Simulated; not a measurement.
# The vacancy V_O in MgO (Fm-3m) at charge +2, part 2 of 2

One charge state (+2) of a vacancy in MgO (Fm-3m), run in a cell of 54 host atoms with 1 O taken out.

Plane-wave PAW DFT, r2SCAN; relaxation and single points of a defect supercell at fixed charge in a uniform background.

So far: The structure; Geometry, r2SCAN.

## Step 3: Single point on the relaxed structure

Level of this step: plane-wave PAW DFT, r2SCAN; single point of a charged defect supercell on the structure relaxed with r2SCAN; PAW set soft_1.

The relaxed structure is kept and the sampling changed to a 2×2×2 shifted mesh. This run also reports how far each state near the gap is spread.

The sampling is now a 2×2×2 shifted mesh.

Contents of qp2.point/input.yaml:

```yaml
crystal:
  checkpoint: "../qp2.relax.run"
  host: checkpoint
total_charge: 2
basis:
  ecutwfc: 500
  xc_grid: 2
hamiltonian:
  xc: r2scan
  pseudopotentials: { kind: paw, paw: { folder: soft_1 } }
kpoints:
  mp_grid: { grid: [2, 2, 2], shift: [0.5, 0.5, 0.5] }
scf:
  occupations: { method: fermi_dirac, width: 0.01 }
  max_iter: 60
output:
  forces: true
  eigenvalues: true
  charged_corrections:
    epsilon: 3.24
    static_epsilon: 10.37
    defect_position: [0.5, 0.5, 0.5]
  eigenstates: { localisation: true }
  populations: true
  band_densities: [{ bands: [v1, v1] }, { bands: [c1, c1] }]
  write_density: true
  write_potential: true
  volumetric_format: npy
  elf: true
checkpoint:
  read: "../qp2.relax.run"
  write: "../qp2.point.run"
  compress: false
  write_wavefunctions: false
  write_every: 100000
```

Run with:

```bash
> dft run input.yaml --threads 4 --pin off --max-ram 7536MiB --backend cpu --events-out ev --progress --plain --runs-dir out
```

Numbers of over 12 decimals in the logs are rounded to 6 here.

Log:

```text
[...]
Warning: at least one further symmetry operation maps every atom of the structure, as the run holds it, onto an atom to within 2.11e-5 (fractional), and is not used: no operation is sought that the atoms, as the run holds them, miss by more than 2.00e-5, [...]
crystal.checkpoint: the structure is that of <dir>, a `relax` run, at its step 5: its result, under r2scan at a charge of 2 e; 53 atoms read, 0 with a starting moment; crystal.structure_sha256 for this input is
[...]
Crystal: 53 atoms, lattice volume = 480.489 Å³
Basis set: ecut = 500 eV, 12051 PW (Γ), exchange–correlation on 144×144×144 points (8 copies of the dense FFT grid, shifted against one another)
Bands: 265, of which v1, the nominal top of the filled ones, is band 212 counted from 1 (211 counted from 0)
Symmetry: 1 space group operations
[...]
k-points: 4 of 8 (time reversal used)
[...]
SCF iter   6: F=-66902.493144 eV  HF=-66902.493144 eV  |F-HF|=1.70e-8  |Δ(HF+E_count)|=   5.25e-7  Δρ=5.42e-6  dr2=7.78e-8  dr2_τ=1.20e-8  ethr=2.36e-11  ⟨swp⟩=9.2  Hψ=7304  notcnv=0
SCF 1 converged in 6 iterations: F = -66902.493144 eV  dr2 = 7.78e-8
[...]
SCF converged after 6 iterations
Free energy (F): -66902.493144 eV
[...]
Internal energy: -66902.493144 eV  (E = F + TS)
E sigma→0 (E₀):  -66902.493144 eV
Fermi energy:    9.546558 eV
[...]
--- Forces (eV/Å), atoms counted from 1 ---
  atom   1  Mg    -0.00013902     0.00041734    -0.00030136
  atom   2  O     -0.00331501    -0.00335316    -0.00337818
  [... 7 atoms left out ...]
  atom  10  O      0.01378436    -0.01475332    -0.01442404
  [... 5 atoms left out ...]
  atom  16  O      0.00680607    -0.00640773     0.00037748
  [... 5 atoms left out ...]
  atom  22  O     -0.01473771     0.01383283    -0.01486726
  [... 3 atoms left out ...]
  atom  26  O     -0.01530029    -0.01476587     0.01407713
  [... 1 atom left out ...]
  atom  28  Mg    -0.00696776    -0.00690317     0.03707950
  [... 3 atoms left out ...]
  atom  32  Mg    -0.00734512     0.03700943    -0.00753389
  [... 1 atom left out ...]
  atom  34  Mg    -0.03686393     0.00787469     0.00680773
  [... 9 atoms left out ...]
  atom  44  Mg     0.03737396    -0.00656311    -0.00678777
  [... 1 atom left out ...]
  atom  46  Mg     0.00744776    -0.03689861     0.00758097
  [... 3 atoms left out ...]
  atom  50  Mg     0.00706442     0.00782010    -0.03714308
  [... 3 atoms left out ...]
  max |Σ_I F_I| component: 7.67e-3 eV/Å
--- Charged-cell corrections in eV (Makov–Payne, q = +2.000 e, ε = 3.240 of the electrons, 10.370 with the ions) ---
[...]
E_corr1          = +3.277796  (monopole, q²α_M/2εL)
  F Makov-Payne    = n/a  (the rows are of the electrons' constant alone; dft place-levels tells what screens the charge)
[...]
--- Band table (eV) ---
[...]
[... further k-points left out ...]
--- Löwdin populations: 53 sites ---
  site symbol       q [e]
     0     Mg      8.4146
     1      O      7.4216
  [... 7 atoms left out ...]
     9      O      7.4064
  [... 5 atoms left out ...]
    15      O      7.4067
  [... 5 atoms left out ...]
    21      O      7.4064
  [... 3 atoms left out ...]
    25      O      7.4064
  [... 1 atom left out ...]
    27     Mg      8.4433
  [... 3 atoms left out ...]
    31     Mg      8.4433
  [... 1 atom left out ...]
    33     Mg      8.4433
  [... 9 atoms left out ...]
    43     Mg      8.4433
  [... 1 atom left out ...]
    45     Mg      8.4433
  [... 3 atoms left out ...]
    49     Mg      8.4433
  [... 3 atoms left out ...]
  spilling = 0.008285 (of n_electrons = 424.000000)
--- Band densities, each state counted as filled ---
  window                                       electrons  max residual (eV)  cut levels
  bands: [v1, v1]                               2.000000             3.2e-9           1
  bands: [c1, c1]                               2.000000             1.2e-4           0
```

Wall time 28 s (4 threads of Intel Xeon Platinum 8488C (Sapphire Rapids), shared host); peak memory 3.3 GiB.

In the SCF lines HF is the Harris–Foulkes energy and dr2 the Hartree energy of the density residual, in eV; the loop may stop once dr2 is under the threshold and the program's other checks hold. Hψ counts applications of the Hamiltonian.

Under r2SCAN at a 2×2×2 shifted mesh the largest force component on this structure is 0.04 eV/Å.

From eigenstates.tsv, first k-point; energies on the run's zero. The participation number counts the atoms that a state is spread over, of 53; bands count from 0.

| spin | band | energy (eV) | occupation | participation | largest share on | share |
| --- | --- | --- | --- | --- | --- | --- |
| both | 206 | 7.590 | 2.00 | 23.3 | O2 | 0.08 |
| both | 207 | 7.643 | 2.00 | 23.0 | O53 | 0.09 |
| both | 208 | 7.744 | 2.00 | 24.9 | O8 | 0.07 |
| both | 209 | 7.744 | 2.00 | 24.9 | O20 | 0.06 |
| both | 210 | 8.037 | 2.00 | 26.1 | O20 | 0.06 |
| both | 211 | 8.037 | 2.00 | 26.1 | O8 | 0.06 |
| both | 212 | 11.050 | 0.00 | 13.1 | Mg28 | 0.11 |
| both | 213 | 15.030 | 0.00 | 50.6 | Mg28 | 0.03 |
| both | 214 | 16.036 | 0.00 | 29.0 | Mg28 | 0.06 |
| both | 215 | 16.284 | 0.00 | 15.1 | Mg32 | 0.11 |
| both | 216 | 16.284 | 0.00 | 15.1 | Mg34 | 0.13 |

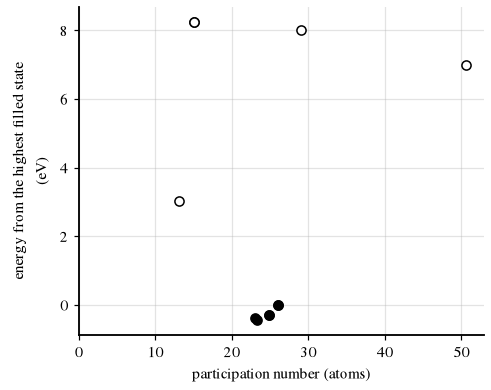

States next to the filling edge at the first k-point: energy against spread. Filled marks are occupied, open marks empty.

Under r2SCAN at the first k-point of a 2×2×2 shifted mesh, the highest filled state is spread over 26 of 53 atoms, and the lowest empty one, 3.01 eV above it, is spread over 13 of 53 atoms.

Valence electrons by atom (Löwdin), nearest atoms first, with the excess over far atoms of the same element, which can also hold differences between inequivalent host sites (the log counts sites from 0):

| atom | distance from the centre (Å) | electrons | excess |
| --- | --- | --- | --- |
| Mg32 | 2.24 | 8.443 | 0.016 |
| Mg28 | 2.24 | 8.443 | 0.016 |
| Mg44 | 2.24 | 8.443 | 0.016 |
| Mg34 | 2.25 | 8.443 | 0.016 |
| Mg50 | 2.25 | 8.443 | 0.016 |
| Mg46 | 2.25 | 8.443 | 0.016 |
| O10 | 2.87 | 7.406 | -0.021 |
| O26 | 2.87 | 7.406 | -0.021 |

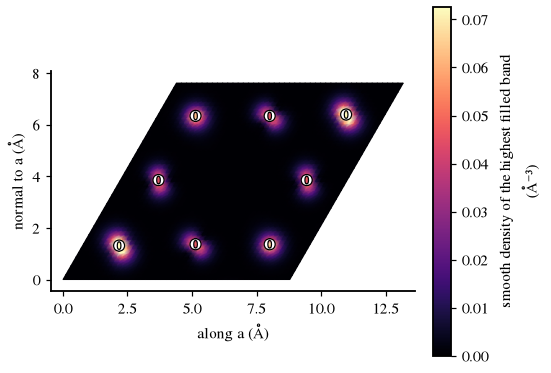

Smooth density of the highest filled band in the ac plane at fractional y = 0.500, through the centre, with atoms of O within 0.45 Å of it.

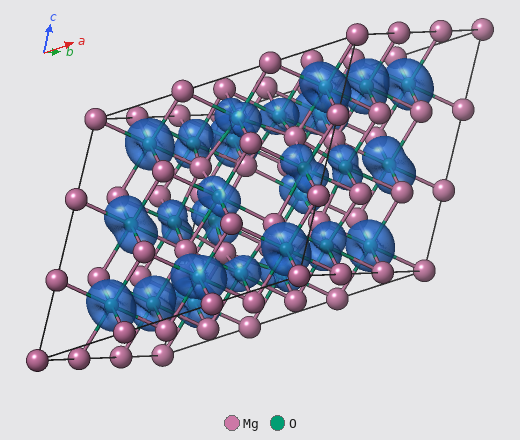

Surface of smooth density of the highest filled band = 0.011 Å⁻³, which holds about 70 % of the integral of its size. Bonds to atoms that aren't drawn are left out.

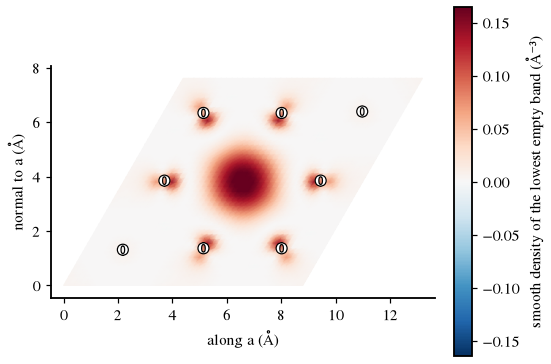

Smooth density of the lowest empty band in the ac plane at fractional y = 0.500, through the centre, with atoms of O within 0.45 Å of it.

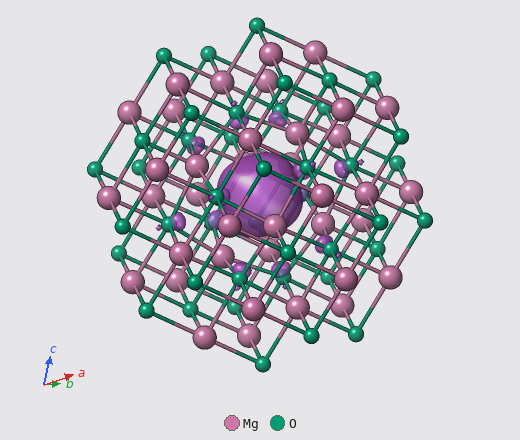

Surface of smooth density of the lowest empty band = 0.06 Å⁻³, which holds about 50 % of the integral of its size. Atoms within 5.5 Å of the centre are drawn.

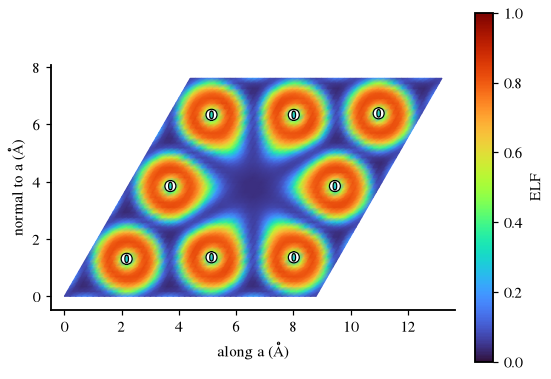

ELF in the ac plane at fractional y = 0.500, through the centre, with atoms of O within 0.45 Å of it. It is the smooth field of the valence electrons, not physical close to the nuclei.

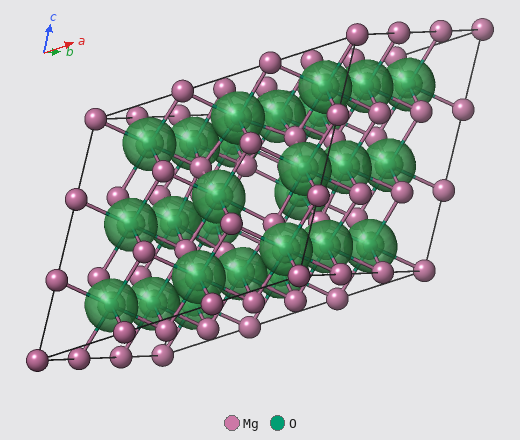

Surface of ELF = 0.76. Bonds to atoms that aren't drawn are left out.

From the caveats of place-levels on the r2SCAN run of this state at a 2×2×2 shifted mesh, each cut to its opening words:

- charge +2: its alignment with the host at atomic sites is doubtful: the cell is too small to show whether the defect's potential has decayed: take a larger one

## Step 4: Summary of results

| Property | Result |
| --- | --- |
| charge | +2 |
| total moment | none, the run has no spin polarisation |
| energy gained in the first finished relaxation of this state as set up | 3.24 eV, from the randomly displaced start |
| largest displacement from the ideal sites | 0.17 Å |
| atoms nearest to the centre | Mg 2.24, Mg 2.24, Mg 2.24, Mg 2.25, Mg 2.25, Mg 2.25 Å |
| correction by place-levels, image charge and alignment (r2SCAN) | 0.71 eV |
| highest filled state at the first k-point | spread over 26 of 53 atoms |
| lowest empty state at the first k-point | 3.01 eV above it, spread over 13 of 53 atoms |

**Reading.** At charge +2 the cell relaxes by 3.24 eV from its start (a figure that depends in part on that start) in its first finished relaxation; after the last one (r2SCAN) atoms stand up to 0.17 Å from the ideal sites; at the first k-point the highest filled state is spread over 26 of 53 atoms and the lowest empty one lies 3.01 eV above it. place-levels (r2SCAN) holds charge +2 at 0 μB, and puts (+2/+1) at 1.53 eV above the valence top, with a gap of 6.15 eV. The energy fell by 3.236 eV from the randomly displaced start; against the sites as typed, Mg32 ends farthest off, by 0.17 Å, once the mean shift is taken out. Against a neutral run at the same places, place-levels reads the difference in charge as narrow (0.62 Å where it is widest against the cell, wide from 1.24 Å); the carrier so read can be that of either run. Limits: the images are only 8.8 Å apart; r2SCAN makes the gap too small and tends to spread out bound carriers.

[Logs are printed without paths, hosts, clocks, repeated set-up lines and the standing remarks that a program may print on its own settings, such as how far it seeks lower states.]

[Hosts, paths, dates, database ids (printed as entryN), source tags and the programs' standing remarks are cut or masked in the printed files.]

[A defect's name tells the site on which it was built; relaxed atoms can leave that site.]

[For some hosts the program warned that the k-mesh of the response run may be too coarse for force constants and the static dielectric constant; such warnings are not shown here.]
